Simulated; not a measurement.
**Polarisability and absorbance of two-dimensional ZrSeS (model structure)**

Wanted: the polarisability per area and the absorbance of a ZrSeS (model structure) sheet. The cell was made here by substitution or stacking, whether or not such a phase is known.

Program: an electronic-structure code. Level of theory: DFT, PBE, plane-wave PAW, default files, scalar-relativistic, independent-particle optical response without local fields. Results are calculated unless marked as measured.

**1. Starting point**

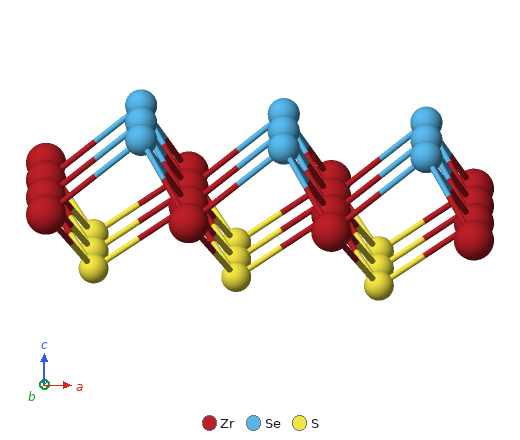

Start, viewed nearly edge on; zirconium red, selenium blue, sulfur yellow. 3×3×1 cells are drawn. Some periodic images of atoms are drawn too.

The cell holds 3 atoms: 1 Zr, 1 Se and 1 S. Its edges and angles: a = 3.611 Å, b = 3.611 Å, c = 29.845 Å, α = 90.0°, β = 90.0°, γ = 120.0°. All Ti replaced by Zr in a single layer of TiSeS. Vacuum lies along c. The height across the vacuum is the one that the program set for its solve, not the one typed.

**2. Relaxation**

The structure was built or cut out here, so it is relaxed before any spectrum is computed.

This step: DFT, PBE, plane-wave PAW, default files, scalar-relativistic, relaxation.

File input.yaml:

```yaml
crystal:
  lattice:
    - [3.61058387, 0.0, 0.0]
    - [-1.80529194, 3.12685736, 0.0]
    - [0.0, 0.0, 18.92030911]
  atoms:
    - { symbol: Zr, position: [0.0, 0.0, 0.49288607] }
    - { symbol: Se, position: [0.66666667, 0.33333333, 0.57988003] }
    - { symbol: S, position: [0.33333333, 0.66666667, 0.42011997] }
  periodic: [true, true, false]
kpoints:
  mp_grid: { grid: [9, 9, 1] }
scf:
  occupations: { method: fermi_dirac, width: 0.05 }
hamiltonian:
  xc: pbe
  pseudopotentials: { kind: paw }
output:
  forces: true
  stress: true
relax:
  f_tol: 0.02
  max_steps: 50
  cell: {}
```

Launch:

```console
> dft run input.yaml --threads 4 --pin off --max-ram 8192MiB --backend cpu --events-out ev --progress --plain --runs-dir out
```

Numbers of over 12 decimals in the logs are rounded to 6 here.

The log of the run:

```text
Warning: crystal.periodic: the lattice vector that does not repeat stood 0.000° off the slab's normal, 18.920 Å along it as the deck builds it. The run solves the slab on a vector along the normal, 29.845 Å long, with every atom where it was (on the deck's vector they left 15.90 Å outside them, and the widest stretch free of ions among them is 1.65 Å). A fractional position that the run reports is one of the run's ce [...]
crystal.periodic: the lattice vector that does not repeat stood 0.000° off the slab's normal, 18.920 Å along it as the deck builds it. The run solves the slab on a vector along the normal, 29.845 Å long, with every atom where it was (on the deck's vector they left 15.90 Å outside them, and the widest stretch free of ions among them is 1.65 Å). A fractional position that the run reports is one of the run's cell, which [...]
Engine: dft, x86_64-unknown-linux-gnu
Pseudopotentials: kind: paw
Pseudopotential: Zr, paw, valence charge 12, recommended cutoff 420 eV (normal), Zr.paw
Pseudopotential: Se, paw, valence charge 16, recommended cutoff 420 eV (normal), Se.paw
Pseudopotential: S, paw, valence charge 6, recommended cutoff 420 eV (normal), S.paw
Functional definition: PBE
  parameter kappa = 0.804
  parameter beta = 0.066725
  exchange = pbe_x(kappa = kappa, mu = beta*pi^2/3)
  correlation = pbe_c(beta = beta)
Crystal: 3 atoms, lattice volume = 336.948 Å³
Basis set: ecut = 420 eV, 6519 PW (Γ), exchange–correlation on 50×50×400 points (8 copies of the dense FFT grid, shifted against one another)
Bands: 21, of which v1, the nominal top of the filled ones, is band 17 counted from 1 (16 counted from 0)
Symmetry: 6 space group operations
Space group: P3m1 (ITA 156), of the structure as read, at distance tolerance 7.0e-5 Å
k-points: 12 of 81 (time reversal used)
Non-local potential: Zr, projectors of the file, l = 0: 3, l = 1: 2, l = 2: 2, l = 3: 2
Non-local potential: Se, projectors of the file, l = 0: 2, l = 1: 2, l = 2: 3, l = 3: 1
Non-local potential: S, projectors of the file, l = 0: 2, l = 1: 2, l = 2: 2
PAW form: soft (Blöchl's): semilocal exchange-correlation on the pseudo side does not see the compensation charge
PAW one-centre angular grid: Zr, 590 points (default); XC on 64 Gauss nodes
PAW one-centre angular grid: Se, 590 points (default); XC on 64 Gauss nodes
PAW one-centre angular grid: S, 110 points (default); XC on 64 Gauss nodes
Initial density: superposition of atomic densities (neutral atoms: chi_scale 0, normalization atom), corrected by the library's trained network
Initial wavefunctions: pseudopotential atomic-orbital guess
Functional: x = pbe(κ = 0.804, μ = 0.219515), c = pbe(β = 0.066725)
SCF iter   1: F=—  HF=-10559.232228 eV  |F-HF|=—  |Δ(HF+E_count)|=         —  Δρ=1.08e-3  dr2=3.28e-2  ethr=1.77e-3  ⟨swp⟩=12.1  Hψ=1851  notcnv=0
preconditioner: auto → none  [insulator: Δε(μ)=0.486 eV  Ē_g=7.878 eV  σ=0.050 eV  W_gap=0.98  n_scr=16 (ndim 8)  ℏωp=8.1 eV  f_vac=0.773  D(μ)=0.03/eV (n_scr^D=0)  ε∞_Penn≈2.1]
SCF iter   2: F=—  HF=-10559.275900 eV  |F-HF|=—  |Δ(HF+E_count)|=   4.37e-2  Δρ=3.32e-3  dr2=4.86e-1  ethr=9.66e-5  ⟨swp⟩=4.3  Hψ=681  notcnv=0
preconditioner: auto → LDOS  [insulator: Δε(μ)=0.306 eV  Ē_g=7.869 eV  σ=0.050 eV  W_gap=0.90  n_scr=16 (ndim 8)  ℏωp=8.1 eV  f_vac=0.773  D(μ)=0.15/eV (n_scr^D=2)  ε∞_Penn≈2.1  β→1.0]
SCF iter   3: F=—  HF=-10559.230072 eV  |F-HF|=—  |Δ(HF+E_count)|=   4.58e-2  Δρ=5.50e-4  dr2=2.42e-3  ethr=9.66e-5  ⟨swp⟩=4.7  Hψ=558  notcnv=0
SCF iter   4: F=—  HF=-10559.229542 eV  |F-HF|=—  |Δ(HF+E_count)|=   5.30e-4  Δρ=1.39e-4  dr2=2.08e-4  ethr=7.13e-6  ⟨swp⟩=2.8  Hψ=503  notcnv=0
SCF iter   5: F=—  HF=-10559.229599 eV  |F-HF|=—  |Δ(HF+E_count)|=   5.66e-5  Δρ=7.84e-5  dr2=9.19e-5  ethr=6.11e-7  ⟨swp⟩=2.9  Hψ=472  notcnv=0
SCF iter   6: F=—  HF=-10559.229554 eV  |F-HF|=—  |Δ(HF+E_count)|=   4.48e-5  Δρ=2.61e-5  dr2=6.79e-6  ethr=2.70e-7  ⟨swp⟩=2.5  Hψ=344  notcnv=0
SCF iter   7: F=—  HF=-10559.229554 eV  |F-HF|=—  |Δ(HF+E_count)|=   3.51e-7  Δρ=9.05e-6  dr2=1.03e-6  ethr=2.00e-8  ⟨swp⟩=3.7  Hψ=500  notcnv=0
SCF iter   8: F=-10559.229554 eV  HF=-10559.229554 eV  |F-HF|=4.97e-8  |Δ(HF+E_count)|=   6.59e-8  Δρ=2.10e-6  dr2=6.84e-8  ethr=2.94e-10  ⟨swp⟩=5.8  Hψ=1315  notcnv=0
SCF 1 converged in 8 iterations: F = -10559.229554 eV  dr2 = 6.84e-8
  greatest PAW one-centre occupation: 1.000 electrons in one spin orbital (limit 2), on the Se atom at site 1 (counted from 0), in its partial waves of l = 2
relax step   1: F+E_penalty+E_count = -10559.22955417 eV  Δ(F+E_penalty+E_count) = +0.000e0 eV  max|allowed force component| = 8.399e-1 eV/Å  Δτ_max = 0.0000 Å  P = +5.168 N/m  Ω = 336.948 Å³  fix = [c, alpha, beta]  reactions: c +0.000 N/m  (8 SCF iters, dr2 threshold 1.00e-7 eV, accepted)
Crystal: 3 atoms, lattice volume = 359.487 Å³
Basis set: ecut = 420 eV, 7083 PW (Γ), exchange–correlation on 50×50×400 points (8 copies of the dense FFT grid, shifted against one another)
Initial density: handed on by an earlier stage of this run
Initial wavefunctions: those handed on with the density
iter 1 solved again at ethr=8.32e-4 eV; its pass at ethr=3.10e-3 eV (dr2=2.83e-1 eV) is discarded
SCF iter   1: F=—  HF=-10559.357755 eV  |F-HF|=—  |Δ(HF+E_count)|=         —  Δρ=3.86e-3  dr2=2.87e-1  ethr=8.32e-4  ⟨swp⟩=2.0  Hψ=1918  notcnv=0
preconditioner: auto → none  [insulator: Δε(μ)=0.633 eV  Ē_g=7.527 eV  σ=0.050 eV  W_gap=1.00  n_scr=16 (ndim 8)  ℏωp=7.8 eV  f_vac=0.770  D(μ)=0.01/eV (n_scr^D=0)  ε∞_Penn≈2.1]
SCF iter   2: F=—  HF=-10559.482632 eV  |F-HF|=—  |Δ(HF+E_count)|=   1.25e-1  Δρ=8.33e-3  dr2=1.49e0  ethr=8.32e-4  ⟨swp⟩=4.6  Hψ=597  notcnv=0  recentre
preconditioner: auto → LDOS  [metal: Δε(μ)=0.104 eV  Ē_g=7.110 eV  σ=0.050 eV  W_gap=0.42  n_scr=16 (ndim 8)  ℏωp=7.8 eV  f_vac=0.769  D(μ)=0.62/eV (n_scr^D=4)  β→1.0]
SCF iter   3: F=—  HF=-10559.311870 eV  |F-HF|=—  |Δ(HF+E_count)|=   1.71e-1  Δρ=1.20e-3  dr2=2.41e-2  ethr=8.32e-4  ⟨swp⟩=4.1  Hψ=571  notcnv=0
SCF iter   4: F=—  HF=-10559.307943 eV  |F-HF|=—  |Δ(HF+E_count)|=   3.93e-3  Δρ=2.37e-4  dr2=1.79e-4  ethr=7.08e-5  ⟨swp⟩=2.7  Hψ=426  notcnv=0
SCF iter   5: F=—  HF=-10559.307991 eV  |F-HF|=—  |Δ(HF+E_count)|=   4.80e-5  Δρ=8.76e-5  dr2=4.95e-5  ethr=5.27e-7  ⟨swp⟩=3.7  Hψ=635  notcnv=0
SCF iter   6: F=—  HF=-10559.307982 eV  |F-HF|=—  |Δ(HF+E_count)|=   9.27e-6  Δρ=2.76e-5  dr2=1.26e-5  ethr=1.46e-7  ⟨swp⟩=3.1  Hψ=437  notcnv=0
SCF iter   7: F=—  HF=-10559.307982 eV  |F-HF|=—  |Δ(HF+E_count)|=   2.14e-7  Δρ=1.24e-5  dr2=3.07e-6  ethr=3.72e-8  ⟨swp⟩=3.0  Hψ=407  notcnv=0
SCF iter   8: F=-10559.307982 eV  HF=-10559.307982 eV  |F-HF|=1.85e-8  |Δ(HF+E_count)|=   3.28e-7  Δρ=3.27e-6  dr2=5.15e-8  ethr=8.82e-10  ⟨swp⟩=5.4  Hψ=1314  notcnv=0
SCF 2 converged in 8 iterations: F = -10559.307982 eV  dr2 = 5.15e-8
relax step   2: F+E_penalty+E_count = -10559.30798192 eV  Δ(F+E_penalty+E_count) = -7.843e-2 eV  max|allowed force component| = 8.705e-1 eV/Å  Δτ_max = 0.0793 Å  P = -1.041 N/m  Ω = 359.487 Å³  energy of the carried Pulay correction = -5.301e-4 eV  fix = [c, alpha, beta]  reactions: c -0.000 N/m  (8 SCF iters, dr2 threshold 3.00e-7 eV, accepted)
Crystal: 3 atoms, lattice volume = 366.429 Å³
Basis set: ecut = 420 eV, 7167 PW (Γ), exchange–correlation on 50×50×400 points (8 copies of the dense FFT grid, shifted against one another)
iter 1 solved again at ethr=6.31e-5 eV; its pass at ethr=3.10e-3 eV (dr2=2.15e-2 eV) is discarded
SCF iter   1: F=—  HF=-10559.359940 eV  |F-HF|=—  |Δ(HF+E_count)|=         —  Δρ=1.74e-3  dr2=2.55e-2  ethr=6.31e-5  ⟨swp⟩=2.6  Hψ=2002  notcnv=0
preconditioner: auto → none  [insulator: Δε(μ)=0.791 eV  Ē_g=7.444 eV  σ=0.050 eV  W_gap=1.00  n_scr=16 (ndim 8)  ℏωp=7.8 eV  f_vac=0.776  D(μ)=0.00/eV (n_scr^D=0)  ε∞_Penn≈2.1]
SCF iter   2: F=—  HF=-10559.364674 eV  |F-HF|=—  |Δ(HF+E_count)|=   4.73e-3  Δρ=1.82e-3  dr2=6.52e-2  ethr=6.31e-5  ⟨swp⟩=3.4  Hψ=475  notcnv=0  recentre
SCF iter   3: F=—  HF=-10559.356714 eV  |F-HF|=—  |Δ(HF+E_count)|=   7.96e-3  Δρ=9.41e-4  dr2=1.27e-2  ethr=6.31e-5  ⟨swp⟩=3.0  Hψ=451  notcnv=0
SCF iter   4: F=—  HF=-10559.355466 eV  |F-HF|=—  |Δ(HF+E_count)|=   1.25e-3  Δρ=5.71e-4  dr2=2.33e-3  ethr=3.73e-5  ⟨swp⟩=2.2  Hψ=367  notcnv=0
SCF iter   5: F=—  HF=-10559.355240 eV  |F-HF|=—  |Δ(HF+E_count)|=   2.26e-4  Δρ=1.76e-4  dr2=6.84e-5  ethr=6.85e-6  ⟨swp⟩=2.2  Hψ=390  notcnv=0
SCF iter   6: F=—  HF=-10559.355199 eV  |F-HF|=—  |Δ(HF+E_count)|=   4.15e-5  Δρ=4.08e-5  dr2=4.20e-6  ethr=2.01e-7  ⟨swp⟩=3.2  Hψ=528  notcnv=0
SCF iter   7: F=-10559.355198 eV  HF=-10559.355198 eV  |F-HF|=2.27e-8  |Δ(HF+E_count)|=   1.74e-8  Δρ=1.01e-5  dr2=2.06e-7  ethr=8.82e-10  ⟨swp⟩=5.1  Hψ=1409  notcnv=0
SCF 3 converged in 7 iterations: F = -10559.355198 eV  dr2 = 2.06e-7
relax step   3: F+E_penalty+E_count = -10559.35519847 eV  Δ(F+E_penalty+E_count) = -4.722e-2 eV  max|allowed force component| = 8.015e-2 eV/Å  Δτ_max = 0.0945 Å  P = -0.397 N/m  Ω = 366.429 Å³  energy of the carried Pulay correction = -6.865e-4 eV  fix = [c, alpha, beta]  reactions: c -0.000 N/m  (7 SCF iters, dr2 threshold 3.00e-7 eV, accepted)
[...]
relax step   4: F+E_penalty+E_count = -10559.35810388 eV  Δ(F+E_penalty+E_count) = -2.905e-3 eV  max|allowed force component| = 2.733e-2 eV/Å  Δτ_max = 0.0152 Å  P = -0.037 N/m  Ω = 362.330 Å³  energy of the carried Pulay correction = -5.945e-4 eV  fix = [c, alpha, beta]  reactions: c -0.000 N/m  (7 SCF iters, dr2 threshold 3.00e-7 eV, accepted)
[...]
relax step   5: F+E_penalty+E_count = -10559.35817214 eV  Δ(F+E_penalty+E_count) = -6.826e-5 eV  max|allowed force component| = 4.832e-3 eV/Å  Δτ_max = 0.0023 Å  P = +0.007 N/m  Ω = 361.817 Å³  energy of the carried Pulay correction = -5.829e-4 eV  fix = [c, alpha, beta]  reactions: c +0.000 N/m  (6 SCF iters, dr2 threshold 4.67e-8 eV, accepted)
Basis set: ecut = 420 eV, 7131 PW (Γ), exchange–correlation on 54×54×400 points (8 copies of the dense FFT grid, shifted against one another)
Initial wavefunctions: pseudopotential atomic-orbital guess (no wavefunctions were taken with the density)
iter 1 solved again at ethr=1.32e-7 eV; its pass at ethr=3.10e-3 eV (dr2=4.49e-5 eV) is discarded
SCF iter   1: F=—  HF=-10559.349183 eV  |F-HF|=—  |Δ(HF+E_count)|=         —  Δρ=2.95e-4  dr2=8.49e-6  ethr=1.32e-7  ⟨swp⟩=6.0  Hψ=2844  notcnv=0
preconditioner: auto → none  [insulator: Δε(μ)=0.756 eV  Ē_g=7.510 eV  σ=0.050 eV  W_gap=1.00  n_scr=16 (ndim 8)  ℏωp=7.8 eV  f_vac=0.773  D(μ)=0.00/eV (n_scr^D=0)  ε∞_Penn≈2.1]
SCF iter   2: F=—  HF=-10559.355443 eV  |F-HF|=—  |Δ(HF+E_count)|=   6.26e-3  Δρ=1.47e-4  dr2=3.30e-6  ethr=2.50e-8  ⟨swp⟩=3.5  Hψ=446  notcnv=0
SCF iter   3: F=—  HF=-10559.358040 eV  |F-HF|=—  |Δ(HF+E_count)|=   2.60e-3  Δρ=6.30e-5  dr2=2.34e-5  ethr=9.71e-9  ⟨swp⟩=3.8  Hψ=455  notcnv=0  recentre
SCF iter   4: F=—  HF=-10559.358479 eV  |F-HF|=—  |Δ(HF+E_count)|=   4.39e-4  Δρ=3.58e-5  dr2=2.65e-6  ethr=9.71e-9  ⟨swp⟩=2.6  Hψ=354  notcnv=0
SCF iter   5: F=—  HF=-10559.358791 eV  |F-HF|=—  |Δ(HF+E_count)|=   3.12e-4  Δρ=6.49e-6  dr2=3.67e-8  ethr=7.79e-9  ⟨swp⟩=2.4  Hψ=336  notcnv=0
SCF iter   6: F=—  HF=-10559.358814 eV  |F-HF|=—  |Δ(HF+E_count)|=   2.23e-5  Δρ=1.80e-6  dr2=3.78e-8  ethr=1.08e-10  ⟨swp⟩=3.9  Hψ=508  notcnv=0
SCF iter   7: F=—  HF=-10559.358814 eV  |F-HF|=—  |Δ(HF+E_count)|=   7.17e-7  Δρ=6.56e-7  dr2=1.73e-9  ethr=1.08e-10  ⟨swp⟩=2.2  Hψ=339  notcnv=0
SCF iter   8: F=—  HF=-10559.358815 eV  |F-HF|=—  |Δ(HF+E_count)|=   2.45e-7  Δρ=1.15e-7  dr2=4.38e-11  ethr=5.07e-12  ⟨swp⟩=3.8  Hψ=537  notcnv=0
SCF iter   9: F=-10559.358815 eV  HF=-10559.358815 eV  |F-HF|=4.49e-9  |Δ(HF+E_count)|=   3.09e-8  Δρ=3.77e-8  dr2=3.86e-12  ethr=1.00e-12  ⟨swp⟩=9.6  Hψ=1516  notcnv=0
SCF 6 converged in 9 iterations: F = -10559.358815 eV  dr2 = 3.86e-12
relax step   6: F+E_penalty+E_count = -10559.35881468 eV  Δ(F+E_penalty+E_count) = -6.425e-4 eV  max|allowed force component| = 4.915e-3 eV/Å  Δτ_max = 0.0000 Å  P = +0.010 N/m  Ω = 361.817 Å³  fix = [c, alpha, beta]  reactions: c +0.000 N/m  stress off target by 9.80e-3 N/m on what of the cell is left free  SCF on the basis re-selected at this cell (its energy is not comparable with the rows above)  (9 SCF iters)
basis re-selected at this cell: Δ(F+E_penalty+E_count) = -6.425e-4 eV, ΔP = +0.003 N/m vs the last step (what re-selecting the basis moved, of the pressure what is left beyond the Pulay correction that the steps carried, after the strain that the cell walked since its last selection, with what the two solves' SCF thresholds leave and, on support functions, any second-order correction that the steps lacked; it is no measure of the basis error at this ecutwfc). The dense FFT grid was sized anew with the basis: this SCF ran on 27×27×200 points, the steps before it on 25×25×200, so part of this shift can come from that change (see relax.cell in the input reference). [rest of the remark cut]
SCF converged after 9 iterations
Free energy (F): -10559.358815 eV
Harris-Foulkes:  -10559.358815 eV  (|F-HF|=4.49e-9)
Internal energy: -10559.358775 eV  (E = F + TS)
E sigma→0 (E₀):  -10559.358795 eV
Entropy (-TS):   -0.000040 eV (-0.013 meV/atom)
Fermi energy:    -5.518600 eV
--- Per-component energies (eV) ---
  E_band       = -1004.007886
  E_kinetic    = 557.393083
  E_local      = -55272.034837  (includes V_loc(G=0)·N_el)
  E_nonlocal   = -489.749641
  E_hartree    = 27221.167892
  E_xc         = -363.556443
  E_vxc        = -377.134409  (∫ρ·V_xc dr)
  E_paw        = -5464.564174  (= ΣΔE_a)
  E_vpaw       = 135.182588  (= ΣTr[D̂ρ^β])
  E_aug_tail   = -0.000570  (compensation charges beyond the density's cutoff)
  E_ewald      = 23251.985915
  E_smearing   = -0.000040  (= −TS)
  E_closure    = 0.000000  (closes the sum)
  Σ components = -10559.358815   (vs F -10559.358815, Δ=0.00e0)
--- Forces (eV/Å), atoms counted from 1 ---
  atom   1  Zr     0.00000000     0.00000000     0.00491508
  atom   2  Se     0.00000000    -0.00000000    -0.00194178
  atom   3  S      0.00000000     0.00000000    -0.00297343
  max |Σ_I F_I| component: 1.28e-7 eV/Å
--- 2D stress c σ (N/m, compression-positive) ---
        0.009796       0.000000       0.000000
        0.000000       0.009796       0.000000
        0.000000       0.000000       0.000000
  P = ½ c Tr σ = 0.0098 N/m
--- Relaxed structure (5 steps of the walk, 5 accepted, 1 SCFs on fresh bases) ---
  F+E_penalty+E_count = -10559.35881468 eV   max|allowed force component| = 4.915e-3 eV/Å   (the final SCF, on the basis selected at the relaxed cell)
  cell:  # Å, volume = 361.8170 Å³
    - [3.741453, 2.9913847288998984e-9, 0]
    - [-1.870727, 3.240194, 0]
    - [0, 0, 29.845419]
  atoms:
    - { symbol: Zr, position: [-2.1015503545676866e-19, -1.0507751772838568e-19, 0.312660] }
    - { symbol: Se, position: [0.666667, 0.333333, 0.367571] }
    - { symbol: S, position: [0.333333, 0.666667, 0.266174] }
```

The job ended after 15 s (4 threads of Intel Xeon Platinum 8259CL at 2.50GHz (Skylake/Cascade Lake), shared host; peak memory 0.69 GiB; 55 s of CPU time).

With the open boundary the program solves in a cell lengthened to 29.8 Å along the normal; volumes below are of that cell.

Relaxation path:

```tsv
step	energy less that of the first step (eV)	largest force component (eV/Å)	volume (Å³)
1	0.0000	0.8399	336.95
2	-0.0784	0.8705	359.49
3	-0.1256	0.0802	366.43
4	-0.1286	0.0273	362.33
5	-0.1286	0.0048	361.82
6*	-0.1293	0.0049	361.82
```

Relaxation steps marked * repeat the geometry before them on a plane-wave basis chosen anew for their cell, so energy and pressure can jump there.

The run keeps the 6 symmetry operations that it works with, so distortions that break them were not tested.

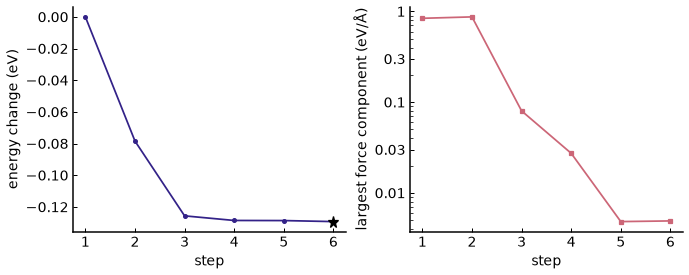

Energy and largest force along the relaxation. Stars mark steps on a basis chosen anew.

```tsv
cell as run	before	after	change
a (Å)	3.611	3.741	+3.6 %
b (Å)	3.611	3.741	+3.6 %
```

The relaxed structure:

```xyz
3
Lattice="3.7415 0.0000 0.0000 -1.8707 3.2402 0.0000 0.0000 0.0000 29.8454" Properties=species:S:1:pos:R:3
Zr    0.0000    0.0000    9.3315
Se    1.8707    1.0801   10.9703
S     0.0000    2.1601    7.9441
```

The relaxation ends with a largest force component of 0.0049 eV/Å.

(Part 1 of 2 ends here.)

[Logs are printed without paths, hosts, clocks, repeated set-up lines and the standing remarks that a program may print on its own settings, such as how far it seeks lower states.]

[Hosts, paths, dates, database ids (printed as entryN), source tags and the programs' standing remarks are cut or masked in the printed files.]
